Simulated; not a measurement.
# SrHfO3 (Pm-3m): band gap by G0W0 on HSE06, part 2 of 2

Aim: the quasiparticle gap of SrHfO3 (Pm-3m), starting from HSE06.

HSE06, then G0W0 on it, plane waves, PAW. Known limits of the many-body steps: finite bands, screening cutoff and k mesh; no spin-orbit coupling in G0W0.

So far. Step 2 (The starting point: HSE06): Over mesh and listed points the gap is 5.368 eV, from k = (0.500, 0.500, 0.500) to k = Γ. The least direct gap found is 5.655 eV, at k = Γ.

In doubt: masses and optical values from hybrid runs of this build are listed as unsure (step 3), which bears on the screening that GW takes from such a start.

**3. The quasiparticle correction**

G0W0 replaces the xc potential by a self-energy built once from the orbitals of the start. Levels are corrected in the window of bands that the input names, at points of the mesh.

This step: G0W0 on HSE06, plane waves, PAW.

File input.yaml:

```yaml
crystal:
  lattice:
    - [4.1138, 0.0, 0.0]
    - [0.0, 4.1138, 0.0]
    - [0.0, 0.0, 4.1138]
  atoms:
    - { symbol: Sr, position: [0.5, 0.5, 0.5] }
    - { symbol: Hf, position: [0.0, 0.0, 0.0] }
    - { symbol: O, position: [0.5, 0.0, 0.0] }
    - { symbol: O, position: [0.0, 0.5, 0.0] }
    - { symbol: O, position: [0.0, 0.0, 0.5] }
kpoints:
  mp_grid: { grid: [4, 4, 4] }
hamiltonian:
  xc: hse06
  pseudopotentials: { kind: paw, paw: { folder: "./paw" } }
scf:
  occupations: { method: fixed }
gw:
  n_empty_bands: 256
  ecut_chi: 138
  qp_bands: [v2, c2]
  qp_kpoints: band_edges
  screening: { model: contour_deformation }
```

Run with:

```bash
$ dft run input.yaml --threads 3 --pin off --max-ram 92160MiB --backend cuda --events-out ev --progress --plain --runs-dir out --devices 1 --max-vram 13GiB
```

Numbers of over 12 decimals in the logs are rounded to 6 here.

The program printed:

```text
GPUs: using 1 of 1 available (devices: 1).
[...]
GPU FFT provider: cuFFT
GPU libraries: cuBLAS 13.8.2, cuFFT 12.4.0, cuSOLVER 12.3.4
Crystal: 5 atoms, lattice volume = 69.619 Å³
Basis set: ecut = 420 eV, 1357 PW (Γ)
Bands: 33, of which v1, the nominal top of the filled ones, is band 27 counted from 1 (26 counted from 0)
Symmetry: 48 space group operations
[...]
k-points: 10 of 64
[...]
GPU buffer pool allocated for 27000 grid points (all kernels)
[...]
SCF iter   1: F=—  HF=-20978.535791 eV  |F-HF|=—  |Δ(HF+E_count)|=         —  Δρ=7.95e-2  dr2=3.59e0  ethr=1.00e-1  ⟨swp⟩=6.8  Hψ=1008  notcnv=0
[...]
SCF iter   6: F=-20977.786403 eV  HF=-20977.786368 eV  |F-HF|=3.49e-5  |Δ(HF+E_count)|=   8.93e-4  Δρ=4.84e-4  dr2=1.06e-4  ethr=1.93e-7  ⟨swp⟩=3.1  Hψ=1718  notcnv=0
SCF 1 stopped early in 6 iterations: F = -20977.786403 eV  dr2 = 1.06e-4
[...]
GPU FFT provider: cuFFT
GPU libraries: cuBLAS 13.8.2, cuFFT 12.4.0, cuSOLVER 12.3.4
[...]
GPU buffer pool allocated for 27000 grid points (all kernels)
[...]
Frozen-core exchange: fock
SCF iter   1: F=—  HF=-20980.349892 eV  |F-HF|=—  |Δ(HF+E_count)|=         —  Δρ=9.33e-3  dr2=6.95e-2  ethr=1.97e-6  ⟨swp⟩=7.1  Hψ=1711  notcnv=0
[...]
SCF iter   6: F=-20980.305886 eV  HF=-20980.305893 eV  |F-HF|=7.60e-6  |Δ(HF+E_count)|=   2.35e-4  Δρ=1.08e-4  dr2=8.08e-6  ethr=5.08e-8  ⟨swp⟩=4.1  Hψ=1154  notcnv=0
SCF 2 stopped early in 6 iterations: F = -20980.305886 eV  dr2 = 8.08e-6
[...]
hybrid outer 1: dexx = +2.468e-2 eV, tail = 9.54e-4 eV
GPU FFT provider: cuFFT
GPU libraries: cuBLAS 13.8.2, cuFFT 12.4.0, cuSOLVER 12.3.4
GPU buffer pool allocated for 27000 grid points (all kernels)
[...]
Frozen-core exchange: fock
SCF iter   1: F=—  HF=-20980.305281 eV  |F-HF|=—  |Δ(HF+E_count)|=         —  Δρ=1.02e-4  dr2=4.12e-6  ethr=8.84e-6  ⟨swp⟩=2.0  Hψ=730  notcnv=0
[...]
SCF iter   3: F=-20980.305288 eV  HF=-20980.305288 eV  |F-HF|=1.05e-8  |Δ(HF+E_count)|=   2.15e-7  Δρ=1.58e-5  dr2=8.50e-8  ethr=9.47e-11  ⟨swp⟩=2.8  Hψ=1663  notcnv=0
SCF 3 converged in 3 iterations: F = -20980.305288 eV  dr2 = 8.50e-8
[...]
NSCF: frozen V_eff on 10 k-points
Exchange-term sweep: 0 of 10 (spin, k) points
Exchange-term sweep: 1 of 10 (spin, k) points
Exchange-term sweep: 2 of 10 (spin, k) points
Exchange-term sweep: 3 of 10 (spin, k) points
Exchange-term sweep: 4 of 10 (spin, k) points
Exchange-term sweep: 5 of 10 (spin, k) points
Exchange-term sweep: 6 of 10 (spin, k) points
Exchange-term sweep: 7 of 10 (spin, k) points
Exchange-term sweep: 8 of 10 (spin, k) points
Exchange-term sweep: 9 of 10 (spin, k) points
Exchange-term sweep: 10 of 10 (spin, k) points
G₀W₀ screening: q 1/10
[... further progress lines ...]
[...]
Free energy (F): -20980.305288 eV
Frozen-core exchange: fock
[...]
Internal energy: -20980.305288 eV  (E = F + TS)
E sigma→0 (E₀):  -20980.305288 eV
Fermi energy:    9.379824 eV
[...]
--- Band table (eV; the first three rows and the last of 10) ---
  k-point 0: bands = [... 23 lower, 8.3225, 9.0926, 9.0926, 9.0926, 14.7474, 14.7474, 14.7474]
  k-point 1: bands = [... 23 lower, 7.8080, 7.9792, 8.9473, 8.9473, 15.0136, 16.0965, 16.0965]
  k-point 2: bands = [... 23 lower, 7.2015, 7.6758, 8.8674, 8.8674, 15.3602, 17.5757, 17.7325]
  k-point 9: bands = [... 23 lower, 5.6568, 9.3798, 9.3798, 9.3798, 17.2748, 17.2748, 17.2748]
  guard bands above this table: 3 of the run's 33 bands. The solve was not asked for them (output.publish_guard_bands: true or output.eigenvalues: true publishes all)
--- G₀W₀: contour deformation, 6 samples at zero and on the imaginary axis and 2 off it, 64 q-points, 256 empty bands' worth ---
  eigenvalues of the whole cell's RPA ε∞ on this k-mesh (on a slab, of 1 + 4πα/V) = 3.4467, 3.4467, 3.4467; static W/v taken at q = 0 is 0.290129
  bands read: the sum over 283 bands ends inside a degenerate multiplet in 1 slot, whose members it reads at an even weight; the widest, k=6: bands 283 to 284 (counted from 1) at 1/2 each
  gw.qp_kpoints: band_edges: 6 of 10 stored k-points solved, in 1 pass; an edge of the gap read off the rows below is read off those points alone
    valence top: of the k-points left out ik 2 came nearest to being solved in a further pass, in band 26 (counted from 1, as in the quasiparticle table): it holds the edge there only if its correction is more favourable than any solved in that band by at least 0.512 eV; those differ by 0.091 eV
    conduction bottom: of the k-points left out ik 2 came nearest to being solved in a further pass, in band 28 (counted from 1, as in the quasiparticle table): it holds the edge there only if its correction is more favourable than any solved in that band by at least 0.613 eV; those differ by 0.268 eV
    ik  band        ε_KS         Σx   Σc(E_QP)       V_xc       Z   E_QP_lin       E_QP  E_QP is
     0    26      9.0926   -27.7090     4.1320   -23.5105  0.7975     9.0261     9.0261  root
     0    27      9.0926   -27.7090     4.1320   -23.5105  0.7975     9.0261     9.0261  root
     0    28     14.7474    -9.3801    -4.1983   -14.1721  0.8535    15.3432    15.3411  root
     0    29     14.7474    -9.3801    -4.1983   -14.1721  0.8535    15.3432    15.3411  root
     1    26      8.9473   -27.6152     4.1384   -23.3968  0.7975     8.8672     8.8673  root
     1    27      8.9473   -27.6152     4.1384   -23.3968  0.7975     8.8672     8.8673  root
     1    28     15.0136    -9.6800    -4.2654   -14.5503  0.8514    15.6207    15.6185  root
     1    29     16.0965   -10.7469    -4.2304   -15.6825  0.8414    16.8050    16.8017  root
     5    26      8.3313   -28.0026     4.2503   -23.6298  0.7994     8.2087     8.2089  root
     5    27      9.3101   -25.5914     3.9622   -21.5557  0.7912     9.2365     9.2365  root
     5    28     17.6985   -12.6305    -4.4366   -17.9286  0.8220    18.5663    18.5601  root
     5    29     17.6985   -12.6305    -4.4366   -17.9286  0.8220    18.5663    18.5601  root
     7    26      8.6615   -24.9216     3.9548   -20.8147  0.7910     8.5091     8.5094  root
     7    27      8.9299   -25.2395     3.9751   -21.1442  0.7907     8.8097     8.8098  root
     7    28     17.0593   -10.5946    -4.3456   -15.6603  0.8380    17.7832    17.7794  root
     7    29     17.4964    -8.9955    -4.3322   -14.0347  0.8444    18.2069    18.2033  root
     8    26      8.7874   -25.0731     3.9639   -20.9721  0.7909     8.6501     8.6504  root
     8    27      9.3447   -25.6668     3.9679   -21.6313  0.7912     9.2771     9.2771  root
     8    28     17.5792    -7.7129    -4.2515   -12.6974  0.8537    18.3157    18.3121  root
     8    29     17.6908    -9.8701    -4.2864   -14.9337  0.8390    18.4724    18.4679  root
     9    26      9.3798   -25.7455     3.9744   -21.7096  0.7911     9.3183     9.3184  root
     9    27      9.3798   -25.7455     3.9744   -21.7096  0.7911     9.3183     9.3184  root
     9    28     17.2748    -7.3535    -4.2014   -12.2392  0.8572    17.9621    17.9590  root
     9    29     17.2748    -7.3535    -4.2014   -12.2392  0.8572    17.9621    17.9590  root
```

The job ended after 36 s (1 × NVIDIA H100 80GB HBM3 (shared by 6 runs) with 3 threads of AMD EPYC 7R13 (Zen 3), shared host; peak memory 1.4 GiB).

Numbers from this step:

```yaml
bands_summed: 283
rpa_eps_infinity_on_this_mesh_eigenvalues: 3.447, 3.447, 3.447
plane_waves_in_the_screening_matrix: 251
q_points_in_the_mesh: 64
g0w0_gap_over_the_corrected_points: 6.023 eV
k_of_the_valence_top: -0.5, -0.5, -0.5
k_of_the_conduction_bottom: 0, 0, 0
starting_gap_on_the_mesh: 5.368 eV
z_at_the_valence_top: 0.7911
z_at_the_conduction_bottom: 0.8535
least_direct_g0w0_gap_over_the_corrected_points: 6.315 eV
```

Over 6 of 10 irreducible mesh points the G0W0 gap is 6.023 eV, from k = (-0.500, -0.500, -0.500) to k = Γ. The HSE06 gap of this run on the mesh is 5.368 eV. The two states that bound the G0W0 gap lie that far apart at the start, so the correction of the gap is 6.023 − 5.368 = +0.655 eV.

Labels follow the order of the start: v1 is the top filled band, c1 the lowest empty one; levels that stay degenerate share a row, the window can cut a multiplet, doubted levels are not marked in this list, bands outside the window were not corrected, and the list may be a part of the corrected levels. Levels before and after the correction, in eV, zero at the valence-band top of each column:

|  | conduction bottom | valence top |
| --- | --- | --- |
| HSE06 | 5.37 | 0.00 |
| G0W0 | 6.02 | 0.00 |

|  | level | occupation | energy (eV) |
| --- | --- | --- | --- |
| HSE06 | Γ v2-v1 | 2 | -0.287 |
| HSE06 | Γ c1-c2 | 0 | 5.368 |
| HSE06 | (-0.5 -0.5 -0.5) v2-v1 | 2 | 0.000 |
| HSE06 | (-0.5 -0.5 -0.5) c1-c2 | 0 | 7.895 |
| G0W0 | Γ v2-v1 | 2 | -0.292 |
| G0W0 | Γ c1-c2 | 0 | 6.023 |
| G0W0 | (-0.5 -0.5 -0.5) v2-v1 | 2 | 0.000 |
| G0W0 | (-0.5 -0.5 -0.5) c1-c2 | 0 | 8.641 |

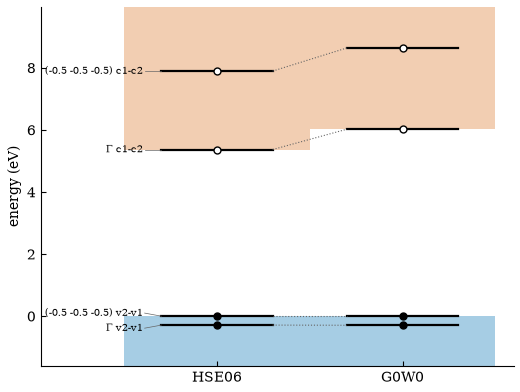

Levels before and after the correction. Shaded: valence and conduction bands. Filled marks are occupied levels, open marks empty ones.

The parts of the quasiparticle energy for the two states that bound the G0W0 gap, in eV on the run's own scale (QP = start + Σx + Σc − Vxc, with Σc at the quasiparticle energy):

| edge | k | band | start | Σx | Σc | Vxc | Z | QP |
| --- | --- | --- | --- | --- | --- | --- | --- | --- |
| valence top | (-0.500, -0.500, -0.500) | 26 | 9.380 | −25.745 | 3.974 | −21.710 | 0.791 | 9.318 |
| conduction bottom | Γ | 28 | 14.747 | −9.380 | −4.198 | −14.172 | 0.854 | 15.341 |

For a hybrid start, Vxc holds its share of exact exchange.

**4. Side by side**

Each gap is the least one over the points named; times are wall times on shared hosts, not benchmarks. A G0W0 time includes the run's own self-consistent start. Runs with listed points see these and the mesh alone, so an edge that moves elsewhere is missed. Symmetry makes (0.500, 0.500, 0.500) and (-0.500, -0.500, -0.500) one point.

| level | mesh | files, cutoff | bands summed, screening | points | gap (eV) | valence top | conduction bottom | least direct gap (eV) | time |
| --- | --- | --- | --- | --- | --- | --- | --- | --- | --- |
| HSE06 | 4×4×4 | soft_1 PAW, 420 eV | - | mesh and listed points | 5.368 | (0.500, 0.500, 0.500) | Γ | 5.655 | 28 s |
| G0W0@HSE06 | 4×4×4 | soft_1 PAW, 420 eV | 283, 138 eV | 6 of 10 irreducible mesh points | 6.023 | (-0.500, -0.500, -0.500) | Γ | 6.315 | 36 s |

**5. Outcome**

```
HSE06 gap over mesh and listed points               : 5.368 eV, from k = (0.500, 0.500, 0.500) to k = Γ
G0W0@HSE06 gap over 6 of 10 irreducible mesh points : 6.023 eV, from k = (-0.500, -0.500, -0.500) to k = Γ
GW settings                                         : 4×4×4 mesh, 256 empty bands, screening to 138 eV
known limits                                        : finite bands, screening cutoff and k mesh; no spin-orbit coupling in G0W0
```

Over 6 of 10 irreducible mesh points the G0W0 gap is 6.023 eV, from k = (-0.500, -0.500, -0.500) to k = Γ. The HSE06 gap of this run on the mesh is 5.368 eV. The two states that bound the G0W0 gap lie that far apart at the start, so the correction of the gap is 6.023 − 5.368 = +0.655 eV. The valence state moves by 9.318 − 9.380 = −0.062 eV and the conduction state by 15.341 − 14.747 = +0.594 eV, on the run's own scale; how far single levels stand from their limit in bands is not shown. Both edges that HSE06 shows over mesh and listed points lie at k points where levels were corrected. Levels at other points were not corrected, so a lower G0W0 gap elsewhere in the zone is not ruled out. No second run with other bands and screening cutoff is shown, so the distance to the basis limit is not known. On another start, G0W0@LDA runs of this series (4×4×4 mesh, soft_1 PAW; not shown as steps) give 5.390 eV with 117 bands and 69 eV, 5.419 eV with 283 bands and 138 eV and 5.518 eV with 578 bands and 230 eV. G0W0 on other starts in this series, not shown as steps and not all at these settings: 5.419 eV on LDA (4×4×4, soft_1 PAW, 283 bands, 138 eV) and 6.238 eV on PBE0 (4×4×4, soft_1 PAW, 283 bands, 138 eV). Two runs of this series at another level, not shown as steps, test spin-orbit coupling. LDA+SOC against LDA: 3.561 − 3.644 = −0.083 eV, with the same mesh, set of files (read in its fully relativistic form for the spin-orbit run) and cutoff, and both edges at the same k points. The spin-orbit run sees mesh and listed points alone, so its gap is an upper bound: the coupling can move an edge off these points, and the change over the zone, its sign included where it is small, is not known. What spin-orbit coupling does to the G0W0 levels was not computed, so no sum with the G0W0 gap is formed. The G0W0 runs are scalar-relativistic. This is the ideal cubic cell; tilts or off-centring, which many perovskites show locally, are not in it. No pair of G0W0 runs that differ in the mesh alone is shown (4×4×4 is a supercell whose nearest images lie 16 Å apart), so the error from the mesh is not known here. G0W0 is shown with one set of atomic data (soft_1 PAW), so the error from the files is not known here.

[Paths, hosts, dates, memory and timing lines, banners, echoed tables and standing remarks are left out of the program output.]

[Logs are printed without paths, hosts, clocks, repeated set-up lines and the standing remarks that a program may print on its own settings, such as how far it seeks lower states.]

[Runs of the session that timed out or met a known fault of the program may be left out.]

[Cells called generated may have been cut or substituted from an entry of the Crystallography Open Database or the Materials Project.]

[Hosts, paths, dates, database ids (printed as entryN), source tags and the programs' standing remarks are cut or masked in the printed files.]

[Where an RPA ε∞ is given, it is that of the G0W0 mesh and is not shown converged in it. Names of k-points follow the symmetry that the program found, which can be lower than the space group named. Band edges on a path are those of the sampled points; other points can move an edge, and change direct to indirect where valleys lie close.]

[Hybrid gaps are those of their k-mesh and are not shown converged in it.]
